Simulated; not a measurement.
**V_Li in LiF (Fm-3m), charge +1**

One charge state (+1) of a vacancy in LiF (Fm-3m), run in a cell of 96 host atoms with 1 Li taken out.

Method: plane-wave PAW DFT, PBEsol; relaxation and single points of a defect supercell at fixed charge in a uniform background.

### Step 1. The structure

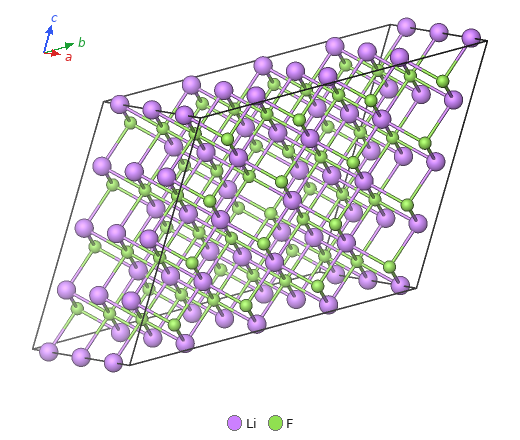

Start, viewed slightly off an axis; lithium purple, fluorine green. Some periodic images of atoms are drawn too.

The cell holds 95 atoms: 47 Li and 48 F. Cell: a = 8.499 Å, b = 11.332 Å, c = 11.332 Å, α = 60.0°, β = 60.0°, γ = 60.0°. It derives from LiF (space group Fm-3m). Nearest the centre at fractional (0.667, 0.500, 0.500): F54 at 2.00 Å, F46 at 2.00 Å, F52 at 2.00 Å, F76 at 2.00 Å, F78 at 2.00 Å, F84 at 2.00 Å, Li86 at 2.83 Å, Li92 at 2.83 Å. The cell carries charge +1.

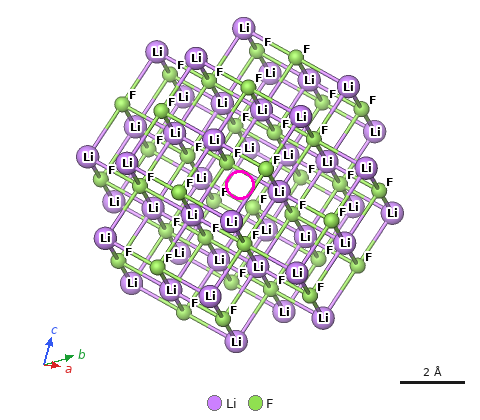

The atoms within 5 Å of the centre. A ring marks the centre wherever it is empty.

Known beforehand: the electronic dielectric constant, 2.09, and the static one, 9.46, from a response run on this crystal (DFPT, PBEsol) at that run's own cell.

The cell's shortest repeat is 8.5 Å.

### Step 2. Relaxing the atoms, PBEsol

Random displacements of about 0.05 Å break the site symmetry at the start, so that the relaxation can reach a distorted minimum if there is one. Forces are taken at one point at (¼, ¼, ¼). The cell holds 1 electron fewer than the neutral one, with a uniform background that keeps it neutral on the whole.

A first try with fixed occupations did not converge (100 cycles in all, 55 s). This run has a Fermi–Dirac width of 0.01 eV.

qp1.relax_smeared/input.yaml

```yaml
crystal:
  lattice:
    - [0.0, 2.00329385, 2.00329385]
    - [2.00329385, 0.0, 2.00329385]
    - [2.00329385, 2.00329385, 0.0]
  atoms:
    - { symbol: Li, position: [0.0, 0.0, 0.0] }
    - { symbol: F, position: [0.5, 0.5, 0.5] }
  supercell: [3, 4, 4]
  defects: [{ vacancy: 84 }]
total_charge: 1
basis:
  ecutwfc: 420
  xc_grid: 2
hamiltonian:
  xc: pbesol
  pseudopotentials: { kind: paw, paw: { folder: soft_1 }, xc_functional: pbe }
kpoints:
  mp_grid: { grid: [1, 1, 1], shift: [0.25, 0.25, 0.25] }
scf:
  occupations: { method: fermi_dirac, width: 0.01 }
  max_iter: 100
output:
  forces: true
  charged_corrections: { epsilon: 2.09, static_epsilon: 9.46 }
relax:
  f_tol: 0.02
  max_steps: 80
  random_displacement: { amplitude: 0.05, seed: 1056 }
checkpoint:
  write: "../qp1.relax_smeared.run"
  compress: false
  write_wavefunctions: true
  write_every: 100000
```

The run is started by

```bash
$ dft run input.yaml --threads 4 --pin off --max-ram 7536MiB --backend cpu --events-out ev --progress --plain --runs-dir out
```

Numbers of over 12 decimals in the logs are rounded to 6 here.

Output:

```text
[... repeated set-up lines and file paths are left out, and long positions are rounded to six places ...]
Engine: dft, aarch64-unknown-linux-gnu
Pseudopotentials: kind: paw
Pseudopotential: Li, paw, valence charge 3, recommended cutoff 420 eV (normal), soft_1/Li.paw
Pseudopotential: F, paw, valence charge 7, recommended cutoff 420 eV (normal), soft_1/F.paw
Functional definition: PBEsol
  exchange = pbesol_x
  correlation = pbesol_c
Crystal: 95 atoms, lattice volume = 771.801 Å³
Basis set: ecut = 420 eV, 15053 PW (Γ), exchange–correlation on 120×160×160 points (8 copies of the dense FFT grid, shifted against one another)
Bands: 333, of which v1, the nominal top of the filled ones, is band 238 counted from 1 (237 counted from 0)
Symmetry: 1 space group operations
k-points: 1
Non-local potential: Li, projectors of the file, l = 0: 3, l = 1: 2, l = 2: 1
Non-local potential: F, projectors of the file, l = 0: 2, l = 1: 2, l = 2: 1
PAW form: soft (Blöchl's): semilocal exchange-correlation on the pseudo side does not see the compensation charge
PAW frozen core: F, regenerated for the run's functional, and the local potential with it (the file was generated under x = pbe(κ = 0.804, μ = 0.219515), c = pbe(β = 0.066725))
PAW one-centre angular grid: Li, 110 points (default); XC on 64 Gauss nodes
PAW one-centre angular grid: F, 110 points (default); XC on 64 Gauss nodes
Initial density: superposition of atomic densities (chi_scale 0.1, normalization cell, long waves kept (reshape's long-wave potential 0.33 eV rms))
Initial wavefunctions: pseudopotential atomic-orbital guess
Functional: x = pbesol(κ = 0.804, μ = 0.123457), c = pbesol(β = 0.046)
SCF iter   1: F=—  HF=-48103.722112 eV  |F-HF|=—  |Δ(HF+E_count)|=         —  Δρ=7.49e-2  dr2=3.44e1  ethr=3.10e-3  ⟨swp⟩=6.0  Hψ=1484  notcnv=0  defer=44
preconditioner: auto → Resta (q_TF=auto, 2.517 Å⁻¹)  ε∞=2.8  [insulator: Δε(μ)=0.100 eV  Ē_g=19.343 eV  σ=0.010 eV  W_gap=0.99  n_scr=206 (ndim 8)  ℏωp=26.1 eV  f_vac=0.000  D(μ)=2.63/eV (n_scr^D=8)  ε∞_Penn≈2.8]
SCF iter   2: F=—  HF=-48105.137568 eV  |F-HF|=—  |Δ(HF+E_count)|=    1.42e0  Δρ=5.53e-2  dr2=2.06e1  ethr=3.10e-3  ⟨swp⟩=2.0  Hψ=540  notcnv=0  defer=87
SCF iter   3: F=—  HF=-48105.887299 eV  |F-HF|=—  |Δ(HF+E_count)|=   7.50e-1  Δρ=4.07e-2  dr2=1.11e1  ethr=3.10e-3  ⟨swp⟩=2.0  Hψ=390  notcnv=0  defer=87
SCF iter   4: F=—  HF=-48105.987066 eV  |F-HF|=—  |Δ(HF+E_count)|=   9.98e-2  Δρ=3.00e-2  dr2=5.07e0  ethr=2.34e-3  ⟨swp⟩=3.0  Hψ=257  notcnv=0  defer=87
SCF iter   5: F=—  HF=-48105.490982 eV  |F-HF|=—  |Δ(HF+E_count)|=   4.96e-1  Δρ=1.65e-2  dr2=1.91e0  ethr=1.07e-3  ⟨swp⟩=2.0  Hψ=385  notcnv=0  defer=87
SCF iter   6: F=—  HF=-48105.304715 eV  |F-HF|=—  |Δ(HF+E_count)|=   1.86e-1  Δρ=1.91e-2  dr2=2.39e0  ethr=4.01e-4  ⟨swp⟩=3.0  Hψ=255  notcnv=0  defer=87
SCF iter   7: F=—  HF=-48105.327775 eV  |F-HF|=—  |Δ(HF+E_count)|=   2.31e-2  Δρ=2.34e-2  dr2=4.22e0  ethr=4.01e-4  ⟨swp⟩=2.0  Hψ=253  notcnv=0  defer=87
SCF iter   8: F=—  HF=-48105.278796 eV  |F-HF|=—  |Δ(HF+E_count)|=   4.90e-2  Δρ=1.14e-2  dr2=8.83e-1  ethr=4.01e-4  ⟨swp⟩=1.0  Hψ=246  notcnv=0  defer=87
SCF iter   9: F=—  HF=-48105.275841 eV  |F-HF|=—  |Δ(HF+E_count)|=   2.95e-3  Δρ=1.93e-2  dr2=2.92e0  ethr=1.86e-4  ⟨swp⟩=1.0  Hψ=246  notcnv=0  defer=87  recentre
SCF iter  10: F=—  HF=-48105.278097 eV  |F-HF|=—  |Δ(HF+E_count)|=   2.26e-3  Δρ=2.07e-2  dr2=3.38e0  ethr=1.86e-4  ⟨swp⟩=1.0  Hψ=383  notcnv=0  defer=87
SCF iter  11: F=—  HF=-48105.247431 eV  |F-HF|=—  |Δ(HF+E_count)|=   3.07e-2  Δρ=6.97e-3  dr2=4.16e-1  ethr=1.86e-4  ⟨swp⟩=1.0  Hψ=246  notcnv=0  defer=87
SCF iter  12: F=—  HF=-48105.238632 eV  |F-HF|=—  |Δ(HF+E_count)|=   8.80e-3  Δρ=8.22e-3  dr2=5.53e-1  ethr=8.74e-5  ⟨swp⟩=1.0  Hψ=246  notcnv=0  defer=87
SCF iter  13: F=—  HF=-48105.233036 eV  |F-HF|=—  |Δ(HF+E_count)|=   5.60e-3  Δρ=4.38e-3  dr2=1.79e-1  ethr=8.74e-5  ⟨swp⟩=1.0  Hψ=246  notcnv=0  defer=87
SCF iter  14: F=—  HF=-48105.233630 eV  |F-HF|=—  |Δ(HF+E_count)|=   5.94e-4  Δρ=9.36e-3  dr2=5.62e-1  ethr=3.75e-5  ⟨swp⟩=2.0  Hψ=247  notcnv=0  defer=87  recentre
SCF iter  15: F=—  HF=-48105.229688 eV  |F-HF|=—  |Δ(HF+E_count)|=   3.94e-3  Δρ=3.87e-3  dr2=1.33e-1  ethr=3.75e-5  ⟨swp⟩=2.0  Hψ=247  notcnv=0  defer=87
SCF iter  16: F=—  HF=-48105.225407 eV  |F-HF|=—  |Δ(HF+E_count)|=   4.28e-3  Δρ=2.73e-3  dr2=5.60e-2  ethr=2.79e-5  ⟨swp⟩=1.0  Hψ=246  notcnv=0  defer=87
SCF iter  17: F=—  HF=-48105.224406 eV  |F-HF|=—  |Δ(HF+E_count)|=   1.00e-3  Δρ=1.85e-3  dr2=2.62e-2  ethr=1.18e-5  ⟨swp⟩=1.0  Hψ=246  notcnv=0  defer=87
SCF iter  18: F=—  HF=-48105.223632 eV  |F-HF|=—  |Δ(HF+E_count)|=   7.74e-4  Δρ=5.79e-4  dr2=3.41e-3  ethr=5.50e-6  ⟨swp⟩=1.0  Hψ=246  notcnv=0  defer=87
SCF iter  19: F=—  HF=-48105.224687 eV  |F-HF|=—  |Δ(HF+E_count)|=   1.05e-3  Δρ=6.79e-4  dr2=2.99e-3  ethr=7.16e-7  ⟨swp⟩=1.0  Hψ=333  notcnv=0  defer=87
SCF iter  20: F=—  HF=-48105.224614 eV  |F-HF|=—  |Δ(HF+E_count)|=   7.27e-5  Δρ=1.93e-4  dr2=3.22e-4  ethr=6.28e-7  ⟨swp⟩=1.0  Hψ=246  notcnv=0  defer=87
SCF iter  21: F=—  HF=-48105.224609 eV  |F-HF|=—  |Δ(HF+E_count)|=   4.75e-6  Δρ=1.36e-4  dr2=1.62e-4  ethr=6.76e-8  ⟨swp⟩=1.0  Hψ=246  notcnv=0  defer=87
SCF iter  22: F=—  HF=-48105.224607 eV  |F-HF|=—  |Δ(HF+E_count)|=   2.84e-6  Δρ=1.11e-4  dr2=1.20e-4  ethr=3.40e-8  ⟨swp⟩=1.0  Hψ=246  notcnv=0  defer=87
SCF iter  23: F=—  HF=-48105.224605 eV  |F-HF|=—  |Δ(HF+E_count)|=   1.80e-6  Δρ=4.14e-5  dr2=1.79e-5  ethr=2.51e-8  ⟨swp⟩=1.0  Hψ=246  notcnv=0  defer=87
SCF iter  24: F=-48105.224598 eV  HF=-48105.224604 eV  |F-HF|=6.54e-6  |Δ(HF+E_count)|=   2.77e-7  Δρ=2.42e-5  dr2=6.88e-6  ethr=2.10e-9  ⟨swp⟩=2.0  Hψ=576  notcnv=0
SCF 1 converged in 24 iterations: F = -48105.224598 eV  dr2 = 6.88e-6
  greatest PAW one-centre occupation: 1.000 electrons in one spin orbital (limit 2), on the Li atom at site 91 (counted from 0), in its partial waves of l = 0
relax step   1: F+E_penalty+E_count = -48105.22459795 eV  Δ(F+E_penalty+E_count) = +0.000e0 eV  max|allowed force component| = 5.135e-1 eV/Å  Δτ_max = 0.0000 Å  (24 SCF iters, dr2 threshold 1.00e-5 eV, accepted)
[... the SCF cycles and remarks between the steps are left out from here to the last step ...]
relax step   2: F+E_penalty+E_count = -48105.59033596 eV  Δ(F+E_penalty+E_count) = -3.657e-1 eV  max|allowed force component| = 2.834e-1 eV/Å  Δτ_max = 0.0569 Å  (11 SCF iters, dr2 threshold 1.65e-5 eV, accepted)
relax step   3: F+E_penalty+E_count = -48105.95459841 eV  Δ(F+E_penalty+E_count) = -3.643e-1 eV  max|allowed force component| = 3.896e-2 eV/Å  Δτ_max = 0.1076 Å  (13 SCF iters, dr2 threshold 5.02e-6 eV, accepted)
SCF iter   1: F=—  HF=-48105.962457 eV  |F-HF|=—  |Δ(HF+E_count)|=         —  Δρ=3.84e-3  dr2=1.52e-1  ethr=9.24e-5  ⟨swp⟩=4.0  Hψ=685  notcnv=0  defer=75
SCF iter   2: F=—  HF=-48105.958218 eV  |F-HF|=—  |Δ(HF+E_count)|=   4.24e-3  Δρ=1.23e-3  dr2=1.42e-2  ethr=3.20e-5  ⟨swp⟩=1.0  Hψ=383  notcnv=0  defer=87
SCF iter   3: F=—  HF=-48105.957802 eV  |F-HF|=—  |Δ(HF+E_count)|=   4.16e-4  Δρ=6.92e-4  dr2=8.51e-3  ethr=2.98e-6  ⟨swp⟩=1.0  Hψ=246  notcnv=0  defer=87
SCF iter   4: F=—  HF=-48105.957417 eV  |F-HF|=—  |Δ(HF+E_count)|=   3.85e-4  Δρ=4.39e-4  dr2=2.41e-3  ethr=1.79e-6  ⟨swp⟩=1.0  Hψ=246  notcnv=0  defer=87
SCF iter   5: F=—  HF=-48105.957242 eV  |F-HF|=—  |Δ(HF+E_count)|=   1.75e-4  Δρ=2.33e-4  dr2=8.64e-4  ethr=5.06e-7  ⟨swp⟩=1.0  Hψ=246  notcnv=0  defer=87
SCF iter   6: F=—  HF=-48105.957215 eV  |F-HF|=—  |Δ(HF+E_count)|=   2.69e-5  Δρ=1.01e-4  dr2=2.10e-4  ethr=1.82e-7  ⟨swp⟩=1.0  Hψ=246  notcnv=0  defer=87
SCF iter   7: F=—  HF=-48105.957203 eV  |F-HF|=—  |Δ(HF+E_count)|=   1.18e-5  Δρ=1.32e-4  dr2=1.14e-4  ethr=4.40e-8  ⟨swp⟩=1.0  Hψ=246  notcnv=0  defer=87
SCF iter   8: F=—  HF=-48105.957194 eV  |F-HF|=—  |Δ(HF+E_count)|=   8.87e-6  Δρ=3.93e-5  dr2=1.56e-5  ethr=2.39e-8  ⟨swp⟩=1.0  Hψ=246  notcnv=0  defer=87
SCF iter   9: F=—  HF=-48105.957984 eV  |F-HF|=—  |Δ(HF+E_count)|=   7.90e-4  Δρ=4.32e-5  dr2=1.04e-5  ethr=3.27e-9  ⟨swp⟩=3.0  Hψ=487  notcnv=0  defer=87
SCF iter  10: F=—  HF=-48105.957983 eV  |F-HF|=—  |Δ(HF+E_count)|=   5.95e-7  Δρ=1.74e-5  dr2=2.77e-6  ethr=2.18e-9  ⟨swp⟩=1.0  Hψ=246  notcnv=0  defer=87
SCF iter  11: F=—  HF=-48105.957983 eV  |F-HF|=—  |Δ(HF+E_count)|=   1.79e-7  Δρ=8.53e-6  dr2=5.66e-7  ethr=5.81e-10  ⟨swp⟩=1.0  Hψ=246  notcnv=0  defer=87
SCF iter  12: F=—  HF=-48105.957983 eV  |F-HF|=—  |Δ(HF+E_count)|=   6.01e-8  Δρ=4.79e-6  dr2=2.91e-7  ethr=1.19e-10  ⟨swp⟩=1.0  Hψ=246  notcnv=0  defer=87
SCF iter  13: F=-48105.957983 eV  HF=-48105.957983 eV  |F-HF|=5.13e-8  |Δ(HF+E_count)|=   1.28e-8  Δρ=2.23e-6  dr2=6.52e-8  ethr=2.10e-11  ⟨swp⟩=2.0  Hψ=726  notcnv=0
SCF 4 converged in 13 iterations: F = -48105.957983 eV  dr2 = 6.52e-8
relax step   4: F+E_penalty+E_count = -48105.95798310 eV  Δ(F+E_penalty+E_count) = -3.385e-3 eV  max|allowed force component| = 7.726e-3 eV/Å  Δτ_max = 0.0118 Å  (13 SCF iters, accepted)
NSCF: frozen V_eff on 1 k-points
the band table was solved once a step of the walk had ended and its energy, with any forces and stress, was formed, with the checks that follow a solve (1383 applications of the Hamiltonian). They found nothing against the state; [...]
SCF converged after 13 iterations
Free energy (F): -48105.957983 eV
Harris-Foulkes:  -48105.957983 eV  (|F-HF|=5.13e-8)
Internal energy: -48105.921211 eV  (E = F + TS)
E sigma→0 (E₀):  -48105.939597 eV
Entropy (-TS):   -0.036772 eV (-0.387 meV/atom)
Fermi energy:    0.816711 eV
--- Per-component energies (eV) ---
  E_band       = -5578.463225
  E_kinetic    = 10309.823178
  E_local      = -31193.048844  (includes V_loc(G=0)·N_el)
  E_nonlocal   = 3289.532267
  E_hartree    = 10786.967893
  E_xc         = -4097.018793
  E_vxc        = -5292.189298  (∫ρ·V_xc dr)
  E_paw        = -10575.514944  (= ΣΔE_a)
  E_vpaw       = -4266.562941  (= ΣTr[D̂ρ^β])
  E_aug_tail   = 0.046723  (compensation charges beyond the density's cutoff)
  E_ewald      = -26628.745939
  E_core_change = 2.037248  (= ΣΔE_core)
  E_smearing   = -0.036772  (= −TS)
  E_closure    = 0.000000  (closes the sum)
  E_deformation_potential = 15.570403  (in the stress; not in F)
  Σ components = -48105.957983   (vs F -48105.957983, Δ=0.00e0)
--- Forces (eV/Å), atoms counted from 1 ---
  atom   1  Li    -0.00125695     0.00140166    -0.00047212
  atom   2  F      0.00056983     0.00015902     0.00061824
  [... 10 atoms left out ...]
  atom  13  Li     0.00225618    -0.00204226     0.00060721
  [... 32 atoms left out ...]
  atom  46  F      0.00031418     0.00305176     0.00184943
  [... 5 atoms left out ...]
  atom  52  F      0.00212983     0.00012024     0.00664110
  atom  53  Li     0.00091223     0.00341053     0.00008347
  atom  54  F     -0.00537584    -0.00110322    -0.00049836
  [... 21 atoms left out ...]
  atom  76  F      0.00258325     0.00147052     0.00317966
  atom  77  Li     0.00176108     0.00038090     0.00188430
  atom  78  F      0.00045964    -0.00471316    -0.00155866
  [... 4 atoms left out ...]
  atom  83  Li    -0.00074791     0.00221669    -0.00263958
  atom  84  F     -0.00164855    -0.00271149    -0.00396714
  [... 11 atoms left out ...]
  max |Σ_I F_I| component: 6.16e-5 eV/Å
--- Charged-cell corrections in eV (Makov–Payne, q = +1.000 e, ε = 9.460) ---
  F (periodic)     = -48105.957983  (uncorrected; the corrections below are reported, never added to it)
  E_corr1          = +0.236387  (monopole, q²α_M/2εL)
  F Makov-Payne    = -48105.721596  (F + E_corr1; no measured alignment; for a localised charge, not one spread in a band: unchecked)
  no potential alignment in this run, which stands beside a crystal: run the host's input off dft write-host-input, and read the two finished runs by dft place-levels (neither reads a slab, a wire or a sheet, whose cell leaves a vacuum)
--- Band table (eV) ---
  k-point 0: bands = ["-39.2666", "-39.2503", "-39.2414", "-39.2408", [... 325 left out ...] "18.6443", "18.6575", "18.8149", "18.8382"]
--- Relaxed structure (4 steps of the walk, 4 accepted, 0 SCFs on fresh bases) ---
  F+E_penalty+E_count = -48105.95798310 eV   max|allowed force component| = 7.726e-3 eV/Å
  atoms:
    - { symbol: Li, position: [0.000897, -5.0410400568504175e-5, 0.000249] }
    - { symbol: F, position: [0.167469, 0.124312, 0.124601] }
    [... 10 atoms left out ...]
    - { symbol: Li, position: [-0.008091, 0.256037, 0.499797] }
    [... 32 atoms left out ...]
    - { symbol: F, position: [0.491596, 0.368480, 0.631646] }
    [... 5 atoms left out ...]
    - { symbol: F, position: [0.491609, 0.631289, 0.368824] }
    - { symbol: Li, position: [0.339546, 0.500009, 0.500213] }
    - { symbol: F, position: [0.491458, 0.631980, 0.632256] }
    [... 21 atoms left out ...]
    - { symbol: F, position: [0.842318, 0.367844, 0.368195] }
    - { symbol: Li, position: [0.666745, 0.255408, 0.499941] }
    - { symbol: F, position: [0.842266, 0.368407, 0.631670] }
    [... 4 atoms left out ...]
    - { symbol: Li, position: [0.666770, 0.499734, 0.255736] }
    - { symbol: F, position: [0.842227, 0.631391, 0.368736] }
    [... 11 atoms left out ...]
```

It took 61 s on 4 threads of Arm Neoverse V2, shared host; peak memory 1.7 GiB.

Relaxation path:

```
step  energy less that of the first step (eV)  largest force component (eV/Å)
   1                                   0.0000                          0.5135
   2                                  -0.3657                          0.2834
   3                                  -0.7300                          0.0390
   4                                  -0.7334                          0.0077
```

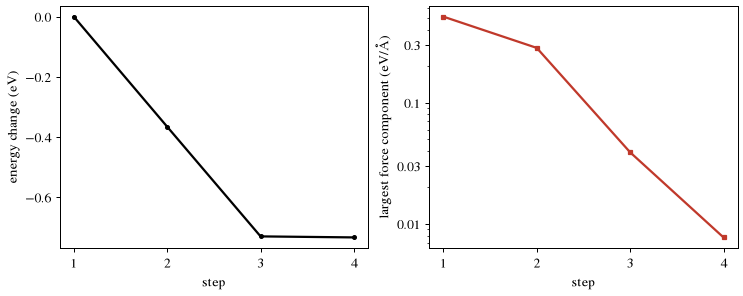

Energy and largest force along the relaxation.

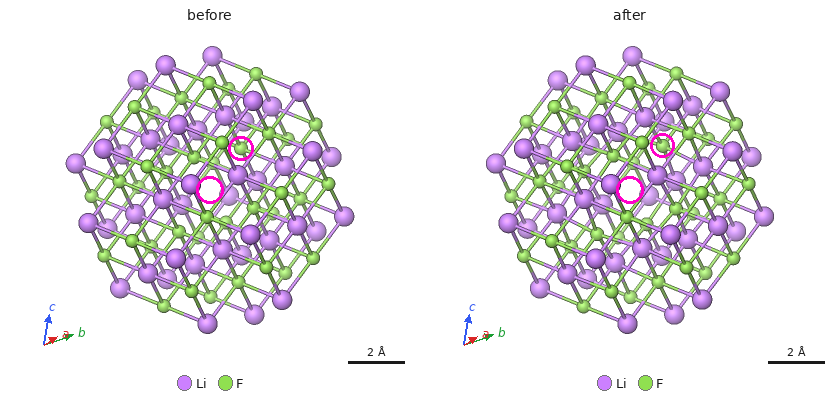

Before and after: the atoms that start within 5 Å of the centre. F54, which moves most, is ringed if it is among them. A ring with no atom in it marks the empty centre.

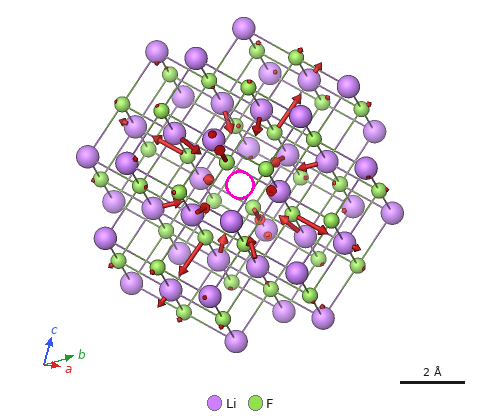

Displacements in the relaxation from the typed sites near the centre, exaggerated, the mean shift taken out; the longest in the cell stands for 0.11 Å. A ring marks the centre wherever it is empty.

The atoms that moved most (Å, from the sites as typed, ahead of the random displacement, the mean shift of all atoms taken out):

```
atom      dx      dy      dz  length
 F54   0.113   0.004   0.004   0.113
 F76  -0.113  -0.003  -0.004   0.113
 F78   0.000   0.104   0.000   0.104
 F84   0.000   0.000   0.104   0.104
 F46   0.000   0.000  -0.103   0.103
 F52   0.000  -0.103  -0.001   0.103
Li90   0.000   0.055  -0.054   0.077
Li79   0.000  -0.054   0.054   0.077
```

The largest force component ends at 0.0077 eV/Å, within the tolerance of 0.02 eV/Å. The energy fell by 0.73 eV, counted from the randomly displaced start.

Neighbours of the ideal centre at the end:

```
atom  distance (Å)
 F52         2.103
 F46         2.106
 F84         2.108
 F78         2.110
 F76         2.115
 F54         2.117
Li90         2.755
Li79         2.758
Li61         2.762
Li19         2.762
Li55         2.763
Li13         2.764
Li83         2.769
Li77         2.772
Li92         2.774
Li86         2.776
```

(Part 1 of 2 ends here.)

[Logs are printed without paths, hosts, clocks, repeated set-up lines and the standing remarks that a program may print on its own settings, such as how far it seeks lower states.]

[Hosts, paths, dates, database ids (printed as entryN), source tags and the programs' standing remarks are cut or masked in the printed files.]

[A defect's name tells the site on which it was built; relaxed atoms can leave that site.]

[For some hosts the program warned that the k-mesh of the response run may be too coarse for force constants and the static dielectric constant; such warnings are not shown here.]
